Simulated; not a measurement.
**Run report: Mo5S8Cl2O2, geometry relaxation (part 1 of 4)**

Mo5S8Cl2O2 (slab, 17 atoms in the cell), computed with DFT PBE+D3(BJ), scalar-relativistic, plane waves, PAW, no spin polarisation.

The structure derives from an entry of the Crystallography Open Database. The input holds or restrains some coordinates. Forces given for the steps count only the free coordinates. It belongs to a series of runs on one base structure; here: 1 MoO2Cl2 a cell, donor, over a top S site. Figures and captions count atoms from 1; the log counts them from 0 in places.

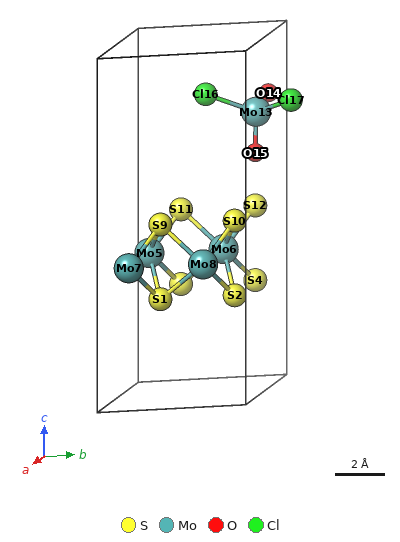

The structure as given in the input (ball-and-stick view of the cell of the calculation, with the vacuum cut short, seen slightly off an axis; atoms are numbered from 1 in the order of the input). An atom can appear more than once, as a periodic image.

**Input**
```yaml
crystal:
  lattice:
    - [6.3058975174, 0.0, 0.0]
    - [-3.1529487587, 5.4610674438, 0.0]
    - [0.0, 0.0, 23.6395323976]
  atoms:
    - { symbol: S, position: [0.6666666667, 0.3333333333, 0.3384161694] }
    - { symbol: S, position: [0.6666666667, 0.8333333333, 0.3384161694] }
    - { symbol: S, position: [0.1666666667, 0.3333333333, 0.3384161694] }
    - { symbol: S, position: [0.1666666667, 0.8333333333, 0.3384161694] }
    - { symbol: Mo, position: [0.3333333333, 0.1666666667, 0.4047456657] }
    - { symbol: Mo, position: [0.3333333333, 0.6666666667, 0.4047456657] }
    - { symbol: Mo, position: [0.8333333333, 0.1666666667, 0.4047456657] }
    - { symbol: Mo, position: [0.8333333333, 0.6666666667, 0.4047456657] }
    - { symbol: S, position: [0.6666666667, 0.3333333333, 0.471074425] }
    - { symbol: S, position: [0.6666666667, 0.8333333333, 0.471074425] }
    - { symbol: S, position: [0.1666666667, 0.3333333333, 0.471074425] }
    - { symbol: S, position: [0.1666666667, 0.8333333333, 0.471074425] }
    - { symbol: Mo, position: [0.1510683621, 0.8341352903, 0.6367714419] }
    - { symbol: O, position: [-0.1012361747, 0.8471554297, 0.6566745429] }
    - { symbol: O, position: [0.1666666667, 0.8333333333, 0.564984912] }
    - { symbol: Cl, position: [0.1269091543, 0.488454719, 0.6712602798] }
    - { symbol: Cl, position: [0.4899388431, 1.1636053504, 0.6712602798] }
basis:
  ecutwfc: 420
kpoints:
  mp_grid: { grid: [3, 3, 1] }
hamiltonian:
  xc: pbe
  dispersion: d3bj
scf:
  occupations: { method: gaussian, width: 0.05 }
output:
  forces: true
  eigenvalues: true
  write_density: true
  write_potential: true
  elf: true
  volumetric_format: npy
relax:
  adjacent_minimum: "off"
  f_tol: 0.04
  max_steps: 100
  constraints: [{ sites: [0, 1, 2, 3] }]
efield:
  axis: 3
  dipole_correction: true
  ramp_width: 0.04
```

Run as:
```bash
dft run input.yaml --threads 4 --pin off --max-ram 10240MiB --backend cpu --events-out ev --progress --plain --runs-dir out
```

**Log**
```
Engine: dft, x86_64-unknown-linux-gnu
Pseudopotentials: kind: paw
Pseudopotential: S, paw, valence charge 6, recommended cutoff 420 eV (normal), S.paw
Pseudopotential: Mo, paw, valence charge 14, recommended cutoff 420 eV (normal), Mo.paw
Pseudopotential: O, paw, valence charge 6, recommended cutoff 420 eV (normal), O.paw
Pseudopotential: Cl, paw, valence charge 7, recommended cutoff 420 eV (normal), Cl.paw
Functional definition: PBE
  parameter kappa = 0.804
  parameter beta = 0.06672455060314922
  exchange = pbe_x(kappa = kappa, mu = beta*pi^2/3)
  correlation = pbe_c(beta = beta)
Crystal: 17 atoms, lattice volume = 814.073 Å³
Basis set: ecut = 420 eV, 15955 PW (Γ), exchange–correlation on 90×90×320 points (8 copies of the dense FFT grid, shifted against one another)
Bands: 89, of which v1, the nominal top of the filled ones, is band 72 counted from 1 (71 counted from 0)
Symmetry: 1 space group operations
Space group: P1 (ITA 1), of the structure as read, at distance tolerance 9.3e-5 Å
k-points: 5 of 9 (time reversal used)
Non-local potential: S, projectors of the file, l = 0: 2, l = 1: 2, l = 2: 2
Non-local potential: Mo, projectors of the file, l = 0: 3, l = 1: 2, l = 2: 2, l = 3: 1
Non-local potential: O, projectors of the file, l = 0: 2, l = 1: 2, l = 2: 1
Non-local potential: Cl, projectors of the file, l = 0: 2, l = 1: 2, l = 2: 2
PAW form: soft (Blöchl's): semilocal exchange-correlation on the pseudo side does not see the compensation charge
PAW one-centre angular grid: S, 110 points (default); XC on 64 Gauss nodes
PAW one-centre angular grid: Mo, 590 points (default); XC on 64 Gauss nodes
PAW one-centre angular grid: O, 110 points (default); XC on 64 Gauss nodes
PAW one-centre angular grid: Cl, 110 points (default); XC on 64 Gauss nodes
Initial density: superposition of atomic densities (neutral atoms: chi_scale 0, normalization atom), corrected by the library's trained network
Initial wavefunctions: pseudopotential atomic-orbital guess
Functional: x = pbe(κ = 0.804, μ = 0.2195149727645171), c = pbe(β = 0.06672455060314922)
SCF iter   1: F=—  HF=-35307.136376 eV  |F-HF|=—  |Δ(HF+E_count)|=         —  Δρ=3.77e-3  dr2=2.93e-1  ethr=1.77e-3  p=-0.037 e·Å  D=-8.18e-3 V/Å  ΔV_dip=0.19 eV  dr2_dipole=6.32e-2  V_vac-E_F(+/−)=5.38/5.19 eV  ⟨swp⟩=7.8  Hψ=2036  notcnv=0
efield: sawtooth ramp at fractional position 0.9848 (placed from the atoms, in the widest stretch of the axis that holds none; the zero of the levels goes with the place), width 0.0400; the density the first Hamiltonian is built on has a dipole p = -0.037 e·Å; the dipole correction subtracts the counter field D = -8.18e-3 V/Å, which shifts the + side's vacuum level by +0.19 eV against the − side's; the planar-averaged density in the ramp window peaks in size at 4.6e-5 e/Å³
preconditioner: auto → Resta (q_TF=auto, 2.044 Å⁻¹)  ε∞=3.6  [insulator: Δε(μ)=1.499 eV  Ē_g=8.283 eV  σ=0.050 eV  W_gap=1.00  n_scr=110 (ndim 8)  ℏωp=13.3 eV  f_vac=0.581  D(μ)=0.00/eV (n_scr^D=0)  ε∞_Penn≈3.6  vacuum switching on, ρ_ref=5.0e-3 e/Å³]
SCF iter   2: F=—  HF=-35307.101473 eV  |F-HF|=—  |Δ(HF+E_count)|=   3.49e-2  Δρ=3.20e-3  dr2=1.25e-1  ethr=2.03e-4  p=0.075 e·Å  D=1.67e-2 V/Å  ΔV_dip=-0.39 eV  dr2_dipole=3.44e-3  V_vac-E_F(+/−)=5.11/5.51 eV  ⟨swp⟩=2.6  Hψ=755  notcnv=0  defer=48
SCF iter   3: F=—  HF=-35307.095524 eV  |F-HF|=—  |Δ(HF+E_count)|=   5.95e-3  Δρ=2.06e-3  dr2=6.58e-2  ethr=8.71e-5  p=0.050 e·Å  D=1.11e-2 V/Å  ΔV_dip=-0.26 eV  dr2_dipole=1.33e-2  V_vac-E_F(+/−)=5.13/5.40 eV  ⟨swp⟩=2.0  Hψ=694  notcnv=0  defer=48
SCF iter   4: F=—  HF=-35307.089574 eV  |F-HF|=—  |Δ(HF+E_count)|=   5.95e-3  Δρ=7.98e-4  dr2=7.87e-3  ethr=4.57e-5  p=0.091 e·Å  D=2.03e-2 V/Å  ΔV_dip=-0.48 eV  dr2_dipole=7.28e-6  V_vac-E_F(+/−)=5.02/5.50 eV  ⟨swp⟩=2.0  Hψ=631  notcnv=0  defer=48
SCF iter   5: F=—  HF=-35307.089373 eV  |F-HF|=—  |Δ(HF+E_count)|=   2.01e-4  Δρ=3.94e-4  dr2=1.84e-3  ethr=5.47e-6  p=0.094 e·Å  D=2.09e-2 V/Å  ΔV_dip=-0.49 eV  dr2_dipole=4.79e-5  V_vac-E_F(+/−)=5.01/5.50 eV  ⟨swp⟩=2.0  Hψ=715  notcnv=0  defer=48
SCF iter   6: F=—  HF=-35307.089635 eV  |F-HF|=—  |Δ(HF+E_count)|=   2.62e-4  Δρ=1.75e-4  dr2=3.49e-4  ethr=1.28e-6  p=0.092 e·Å  D=2.03e-2 V/Å  ΔV_dip=-0.48 eV  dr2_dipole=1.24e-5  V_vac-E_F(+/−)=5.01/5.49 eV  ⟨swp⟩=2.0  Hψ=589  notcnv=0  defer=48
SCF iter   7: F=—  HF=-35307.089702 eV  |F-HF|=—  |Δ(HF+E_count)|=   6.63e-5  Δρ=1.00e-4  dr2=1.47e-4  ethr=2.42e-7  p=0.093 e·Å  D=2.06e-2 V/Å  ΔV_dip=-0.49 eV  dr2_dipole=9.38e-8  V_vac-E_F(+/−)=5.00/5.49 eV  ⟨swp⟩=2.0  Hψ=657  notcnv=0  defer=48
SCF iter   8: F=-35307.089722 eV  HF=-35307.089714 eV  |F-HF|=7.85e-6  |Δ(HF+E_count)|=   1.25e-5  Δρ=4.37e-5  dr2=1.64e-5  ethr=2.78e-8  p=0.093 e·Å  D=2.07e-2 V/Å  ΔV_dip=-0.49 eV  dr2_dipole=4.44e-7  V_vac-E_F(+/−)=5.00/5.49 eV  ⟨swp⟩=18.6  Hψ=4661  notcnv=0
SCF 1 converged in 8 iterations: F = -35307.089722 eV  dr2 = 1.64e-5
  greatest PAW one-centre occupation: 0.999 electrons in one spin orbital (limit 2), on the Mo atom at site 12 (counted from 0), in its partial waves of l = 0
relax step   1: F+E_penalty+E_count = -35307.08972199 eV  Δ(F+E_penalty+E_count) = +0.000e0 eV  max|allowed force component| = 2.260e0 eV/Å  Δτ_max = 0.0000 Å  (8 SCF iters, dr2 threshold 4.00e-5 eV, accepted)
Initial density: handed on by an earlier stage of this run
Initial wavefunctions: those handed on with the density
iter 1 solved again at ethr=3.18e-4 eV; its pass at ethr=3.10e-3 eV (dr2=4.58e-1 eV) is discarded
SCF iter   1: F=—  HF=-35307.564394 eV  |F-HF|=—  |Δ(HF+E_count)|=         —  Δρ=9.07e-3  dr2=4.58e-1  ethr=3.18e-4  p=0.093 e·Å  D=2.07e-2 V/Å  ΔV_dip=-0.49 eV  dr2_dipole=5.63e-4  V_vac-E_F(+/−)=4.97/5.46 eV  ⟨swp⟩=1.8  Hψ=1960  notcnv=0  defer=19
efield: sawtooth ramp at fractional position 0.9848 (handed on by an earlier solve), width 0.0400; the density the first Hamiltonian is built on has a dipole p = 0.093 e·Å; the dipole correction subtracts the counter field D = 2.07e-2 V/Å, which shifts the + side's vacuum level by -0.49 eV against the − side's; the planar-averaged density in the ramp window peaks in size at 2.6e-6 e/Å³
preconditioner: auto → Resta (q_TF=auto, 2.044 Å⁻¹)  ε∞=3.5  [insulator: Δε(μ)=0.940 eV  Ē_g=8.370 eV  σ=0.050 eV  W_gap=1.00  n_scr=110 (ndim 8)  ℏωp=13.3 eV  f_vac=0.581  D(μ)=0.00/eV (n_scr^D=0)  ε∞_Penn≈3.5  vacuum switching on, ρ_ref=5.1e-3 e/Å³]
SCF iter   2: F=—  HF=-35307.477047 eV  |F-HF|=—  |Δ(HF+E_count)|=   8.73e-2  Δρ=5.20e-3  dr2=1.31e-1  ethr=3.18e-4  p=0.111 e·Å  D=2.46e-2 V/Å  ΔV_dip=-0.58 eV  dr2_dipole=1.21e-6  V_vac-E_F(+/−)=4.91/5.49 eV  ⟨swp⟩=3.0  Hψ=765  notcnv=0  defer=19
SCF iter   3: F=—  HF=-35307.496264 eV  |F-HF|=—  |Δ(HF+E_count)|=   1.92e-2  Δρ=5.07e-3  dr2=2.73e-1  ethr=9.12e-5  p=0.109 e·Å  D=2.43e-2 V/Å  ΔV_dip=-0.57 eV  dr2_dipole=8.28e-4  V_vac-E_F(+/−)=4.86/5.43 eV  ⟨swp⟩=3.0  Hψ=936  notcnv=0  defer=23
SCF iter   4: F=—  HF=-35307.459284 eV  |F-HF|=—  |Δ(HF+E_count)|=   3.70e-2  Δρ=8.12e-4  dr2=2.93e-3  ethr=9.12e-5  p=0.121 e·Å  D=2.68e-2 V/Å  ΔV_dip=-0.63 eV  dr2_dipole=1.01e-4  V_vac-E_F(+/−)=4.85/5.48 eV  ⟨swp⟩=2.2  Hψ=749  notcnv=0  defer=36
SCF iter   5: F=—  HF=-35307.460007 eV  |F-HF|=—  |Δ(HF+E_count)|=   7.23e-4  Δρ=6.72e-4  dr2=5.61e-3  ethr=2.04e-6  p=0.114 e·Å  D=2.53e-2 V/Å  ΔV_dip=-0.60 eV  dr2_dipole=3.95e-4  V_vac-E_F(+/−)=4.86/5.46 eV  ⟨swp⟩=2.0  Hψ=803  notcnv=0  defer=41
SCF iter   6: F=—  HF=-35307.459358 eV  |F-HF|=—  |Δ(HF+E_count)|=   6.49e-4  Δρ=1.04e-4  dr2=1.01e-4  ethr=2.04e-6  p=0.118 e·Å  D=2.63e-2 V/Å  ΔV_dip=-0.62 eV  dr2_dipole=2.96e-7  V_vac-E_F(+/−)=4.85/5.47 eV  ⟨swp⟩=2.0  Hψ=657  notcnv=0  defer=41
SCF iter   7: F=—  HF=-35307.459390 eV  |F-HF|=—  |Δ(HF+E_count)|=   3.21e-5  Δρ=8.11e-5  dr2=1.23e-4  ethr=7.00e-8  p=0.119 e·Å  D=2.65e-2 V/Å  ΔV_dip=-0.63 eV  dr2_dipole=9.88e-6  V_vac-E_F(+/−)=4.85/5.47 eV  ⟨swp⟩=2.2  Hψ=609  notcnv=0  defer=40
SCF iter   8: F=-35307.459373 eV  HF=-35307.459385 eV  |F-HF|=1.21e-5  |Δ(HF+E_count)|=   4.76e-6  Δρ=3.48e-5  dr2=1.61e-5  ethr=6.94e-8  p=0.118 e·Å  D=2.63e-2 V/Å  ΔV_dip=-0.62 eV  dr2_dipole=1.63e-7  V_vac-E_F(+/−)=4.85/5.47 eV  ⟨swp⟩=19.0  Hψ=4627  notcnv=0
SCF 2 converged in 8 iterations: F = -35307.459373 eV  dr2 = 1.61e-5
relax step   2: F+E_penalty+E_count = -35307.45937342 eV  Δ(F+E_penalty+E_count) = -3.697e-1 eV  max|allowed force component| = 1.362e0 eV/Å  Δτ_max = 0.1931 Å  (8 SCF iters, dr2 threshold 1.00e-4 eV, accepted)
[... from here on the SCF iterations and repeated set-up lines of each step are left out, up to the last step ...]
SCF 3 converged in 7 iterations: F = -35307.596027 eV  dr2 = 2.12e-5
relax step   3: F+E_penalty+E_count = -35307.59602658 eV  Δ(F+E_penalty+E_count) = -1.367e-1 eV  max|allowed force component| = 3.642e-1 eV/Å  Δτ_max = 0.1933 Å  (7 SCF iters, dr2 threshold 1.00e-4 eV, accepted)
SCF 4 converged in 9 iterations: F = -35307.654369 eV  dr2 = 2.31e-6
relax step   4: F+E_penalty+E_count = -35307.65436855 eV  Δ(F+E_penalty+E_count) = -5.834e-2 eV  max|allowed force component| = 1.989e-1 eV/Å  Δτ_max = 0.1952 Å  (9 SCF iters, dr2 threshold 9.48e-6 eV, accepted)
SCF 5 converged in 10 iterations: F = -35307.689585 eV  dr2 = 1.80e-6
relax step   5: F+E_penalty+E_count = -35307.68958450 eV  Δ(F+E_penalty+E_count) = -3.522e-2 eV  max|allowed force component| = 1.888e-1 eV/Å  Δτ_max = 0.2000 Å  (10 SCF iters, dr2 threshold 2.83e-6 eV, accepted)
SCF 6 converged in 9 iterations: F = -35307.715551 eV  dr2 = 3.20e-6
relax step   6: F+E_penalty+E_count = -35307.71555136 eV  Δ(F+E_penalty+E_count) = -2.597e-2 eV  max|allowed force component| = 4.920e-1 eV/Å  Δτ_max = 0.1991 Å  (9 SCF iters, dr2 threshold 1.06e-5 eV, accepted)
SCF 7 converged in 7 iterations: F = -35307.742191 eV  dr2 = 2.62e-5
relax step   7: F+E_penalty+E_count = -35307.74219128 eV  Δ(F+E_penalty+E_count) = -2.664e-2 eV  max|allowed force component| = 2.690e-1 eV/Å  Δτ_max = 0.2000 Å  (7 SCF iters, dr2 threshold 1.00e-4 eV, accepted)
SCF 8 converged in 9 iterations: F = -35307.761692 eV  dr2 = 3.05e-6
relax step   8: F+E_penalty+E_count = -35307.76169236 eV  Δ(F+E_penalty+E_count) = -1.950e-2 eV  max|allowed force component| = 4.160e-1 eV/Å  Δτ_max = 0.1946 Å  (9 SCF iters, dr2 threshold 2.16e-5 eV, accepted)
SCF 9 converged in 7 iterations: F = -35307.777711 eV  dr2 = 2.27e-5
relax step   9: F+E_penalty+E_count = -35307.77771064 eV  Δ(F+E_penalty+E_count) = -1.602e-2 eV  max|allowed force component| = 3.991e-1 eV/Å  Δτ_max = 0.1905 Å  (7 SCF iters, dr2 threshold 5.17e-5 eV, accepted)
SCF 10 converged in 7 iterations: F = -35307.796839 eV  dr2 = 2.92e-5
relax step  10: F+E_penalty+E_count = -35307.79683866 eV  Δ(F+E_penalty+E_count) = -1.913e-2 eV  max|allowed force component| = 6.615e-1 eV/Å  Δτ_max = 0.1960 Å  (7 SCF iters, dr2 threshold 1.00e-4 eV, accepted)
SCF 11 converged in 7 iterations: F = -35307.823691 eV  dr2 = 4.15e-5
relax step  11: F+E_penalty+E_count = -35307.82369099 eV  Δ(F+E_penalty+E_count) = -2.685e-2 eV  max|allowed force component| = 5.585e-1 eV/Å  Δτ_max = 0.1914 Å  (7 SCF iters, dr2 threshold 1.00e-4 eV, accepted)
SCF 12 converged in 7 iterations: F = -35307.852092 eV  dr2 = 2.17e-5
relax step  12: F+E_penalty+E_count = -35307.85209219 eV  Δ(F+E_penalty+E_count) = -2.840e-2 eV  max|allowed force component| = 2.778e-1 eV/Å  Δτ_max = 0.1972 Å  (7 SCF iters, dr2 threshold 1.00e-4 eV, accepted)
SCF 13 converged in 7 iterations: F = -35307.878671 eV  dr2 = 1.39e-5
relax step  13: F+E_penalty+E_count = -35307.87867139 eV  Δ(F+E_penalty+E_count) = -2.658e-2 eV  max|allowed force component| = 1.655e-1 eV/Å  Δτ_max = 0.2000 Å  (7 SCF iters, dr2 threshold 1.91e-5 eV, accepted)
SCF 14 converged in 8 iterations: F = -35307.906791 eV  dr2 = 5.25e-6
relax step  14: F+E_penalty+E_count = -35307.90679096 eV  Δ(F+E_penalty+E_count) = -2.812e-2 eV  max|allowed force component| = 2.707e-1 eV/Å  Δτ_max = 0.1955 Å  (8 SCF iters, dr2 threshold 6.78e-6 eV, accepted)
SCF 15 converged in 7 iterations: F = -35307.936656 eV  dr2 = 2.21e-5
relax step  15: F+E_penalty+E_count = -35307.93665608 eV  Δ(F+E_penalty+E_count) = -2.987e-2 eV  max|allowed force component| = 3.639e-1 eV/Å  Δτ_max = 0.1952 Å  (7 SCF iters, dr2 threshold 2.60e-5 eV, accepted)
SCF 16 converged in 7 iterations: F = -35307.962906 eV  dr2 = 1.70e-5
relax step  16: F+E_penalty+E_count = -35307.96290587 eV  Δ(F+E_penalty+E_count) = -2.625e-2 eV  max|allowed force component| = 3.616e-1 eV/Å  Δτ_max = 0.1974 Å  (7 SCF iters, dr2 threshold 1.00e-4 eV, accepted)
SCF 17 converged in 7 iterations: F = -35307.981473 eV  dr2 = 1.18e-5
relax step  17: F+E_penalty+E_count = -35307.98147321 eV  Δ(F+E_penalty+E_count) = -1.857e-2 eV  max|allowed force component| = 3.354e-2 eV/Å  Δτ_max = 0.1636 Å  (7 SCF iters, dr2 threshold 1.00e-4 eV, accepted)
SCF 18 converged in 6 iterations: F = -35307.981480 eV  dr2 = 8.11e-9
relax step  18: F+E_penalty+E_count = -35307.98148037 eV  Δ(F+E_penalty+E_count) = -7.168e-6 eV  max|allowed force component| = 3.373e-2 eV/Å  Δτ_max = 0.0000 Å  (6 SCF iters, accepted)
SCF 19 converged in 10 iterations: F = -35307.981204 eV  dr2 = 7.63e-8
relax step  19: F+E_penalty+E_count = -35307.98120428 eV  Δ(F+E_penalty+E_count) = +2.761e-4 eV  max|allowed force component| = 2.165e-1 eV/Å  Δτ_max = 0.1807 Å  (10 SCF iters, rejected (line search))
SCF 20 converged in 10 iterations: F = -35307.984454 eV  dr2 = 2.36e-8
relax step  20: F+E_penalty+E_count = -35307.98445368 eV  Δ(F+E_penalty+E_count) = -2.973e-3 eV  max|allowed force component| = 1.417e-1 eV/Å  Δτ_max = 0.0890 Å  (10 SCF iters, accepted)
SCF 21 converged in 5 iterations: F = -35307.985519 eV  dr2 = 3.99e-6
relax step  21: F+E_penalty+E_count = -35307.98551863 eV  Δ(F+E_penalty+E_count) = -1.065e-3 eV  max|allowed force component| = 1.174e-2 eV/Å  Δτ_max = 0.0276 Å  (5 SCF iters, dr2 threshold 2.01e-5 eV, accepted)
iter 1 solved again at ethr=2.77e-9 eV; its pass at ethr=3.10e-3 eV (dr2=3.98e-6 eV) is discarded
```

Time and hardware: the PBE+D3(BJ) relaxation behind this (17 atoms in its input) took 2.9 min (wall time) on 4 threads of Intel Xeon 6975P-C (Granite Rapids), with a peak memory of 1.9 GiB. The host was shared, and the program was a development build.
